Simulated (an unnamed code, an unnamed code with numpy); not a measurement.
# CdS (Greenockite): gap against V/V0, fitted and tested on a withheld row

The database entry behind the starting cell differs from later determinations by our own check (about 0.35 % long), so it need not match the best structure at ambient conditions.

System: CdS (Greenockite), 2 Cd and 2 S in the cell, space group P6_3mc. Cell as run: a = 4.165, b = 4.165, c = 6.767 Å, angles 90.0, 90.0, 120.0°, 4 atoms. From the study “CdS (Greenockite): band edges against volume”.

Method: DFT r2SCAN, scalar-relativistic, plane waves, PAW; PAW set soft_1 (unnamed code). Settings shared by all rows: cutoff 500 eV, 6×6×4 k-mesh. A parabola through the 5 volumes nearest rest with the conduction minimum at Γ gives dE_g/dlnV = -2.45 eV at V/V0 = 1, and the pressures give a bulk modulus of 61 GPa there, so the gap moves by 40 meV/GPa. Semilocal functionals usually give gaps that are too small, and light masses that are too light along with them. Spin–orbit coupling is left out, which can shift and split bands of the heavier elements.

Results; the value marked ? is withheld:

| V/V0 | gap (eV) |
| --- | --- |
| 0.88 | 1.9180 |
| 0.91 | ? |
| 0.94 | 1.7744 |
| 0.96 | 1.7253 |
| 0.98 | 1.6763 |
| 1 | 1.6269 |
| 1.02 | 1.5781 |
| 1.04 | 1.5296 |
| 1.06 | 1.4818 |

**Question.** Fit the rows given and predict the gap at V/V0 = 0.91.

**Law.** While the same band edges bound the gap, it moves smoothly with the deformation; a parabola in u = ln(V/0.98) holds the slope and its change. In symbols, E_g = c0 + c1 u + c2 u², with gap in eV.

**Fit.** Least squares on 8 rows gives c0 = 1.6763, c1 = -2.3874 and c2 = -1.28758.

```csv
V/V0,u,computed,fit,computed − fit
0.88,-0.10763,1.9180,1.91834,-0.00034
0.94,-0.041673,1.7744,1.77355,0.00085
0.96,-0.020619,1.7253,1.72498,0.00032
0.98,0,1.6763,1.67630,0.00000
1,0.020203,1.6269,1.62754,-0.00064
1.02,0.040005,1.5781,1.57873,-0.00063
1.04,0.059423,1.5296,1.52989,-0.00029
1.06,0.078472,1.4818,1.48103,0.00077
```

The slope at u = 0 is -2.39 eV per unit of ln V, the volume deformation potential of the gap.

**Prediction.** At V/V0 = 0.91, u = -0.074108, so the law predicts 1.84615 eV. The computed value is 1.8474 eV, 0.00125 above the prediction (0.1 % of it). The row lies between fitted rows, so this is an interpolation. The miss is 2.3 times the rms residual of the fit, 0.00055.

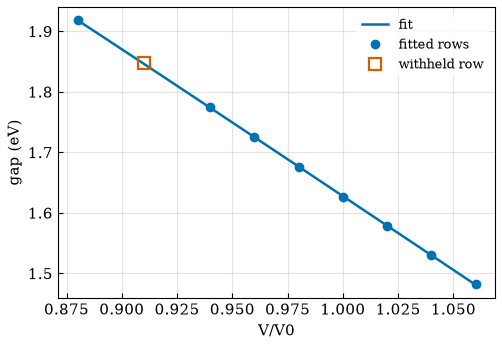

The rows, the fitted law and the withheld row.

Measured cost of this study's runs, whether or not they are used above (unnamed code, r2SCAN, CdS, 4 atoms, k-mesh 6×6×4, cutoff 500 eV), all on 8 threads of Arm Neoverse V2, shared host:

| run | dense mesh | runs | wall time |
| --- | --- | --- | --- |
| SCF | – | 1 | 2.6 s |
| cell relaxation | – | 11 | 4.3 to 9.4 s each |
| SCF, dense-mesh levels and bands, from a saved state | 12×12×6 | 9 | 7.5 to 9 s each |
| SCF and states at listed k-points, from a saved state | – | 9 | 7.3 to 8.5 s each |

Each time is that of one step. Some steps read the files of earlier runs, which need not all be listed here.

[Launcher and loader lines and one remark on files are left out of these logs.]

[Logs are printed without paths, hosts, clocks, repeated set-up lines and the standing remarks that a program may print on its own settings, such as how far it seeks lower states.]

[Hosts, paths, dates, database ids (printed as entryN), source tags and the programs' standing remarks are cut or masked in the printed files.]
